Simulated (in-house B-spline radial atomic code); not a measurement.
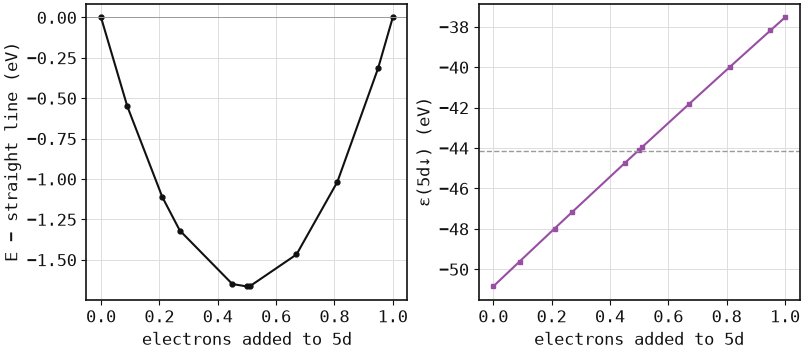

All numbers are computed, not measured: scalar-relativistic (spin-free one-electron X2C) AM05, spin-polarised, spherical fractional occupations, Fermi nucleus, basis-set limit (an in-house B-spline radial code). The occupation of the 5d shell is varied from Pt⁴⁺ ([Xe] 4f14 5d6 (high spin)) to Pt³⁺ ([Xe] 4f14 5d7 (high spin)), with spherical fractional occupations. The plot shows the total energy less the straight line between the end points, and the eigenvalue of 5d↓ (the dashed line is minus the energy to take the whole electron out).

### Describe the curve.

The curve is convex (below the straight line), with the largest deviation among the points computed, −1.67 eV, at 0.5. The end points differ by 44.1 eV, the energy to take the electron out. The eigenvalue, which is the slope of the energy (Janak's theorem), moves from −50.8 eV at 0 to −37.5 eV at 1; for a straight line it would stay constant, and a parabola would sag by an eighth of this change, scaled to a whole electron, 1.66 eV. Convexity is the mark of the delocalisation error, which puts fractional charges too low; for p, d and f shells the spherical spreading of the fraction adds to it.

Run times: 11 timed runs behind this took 0.21 to 0.23 s of wall time each (median 0.22 s), on one thread (processor not recorded).
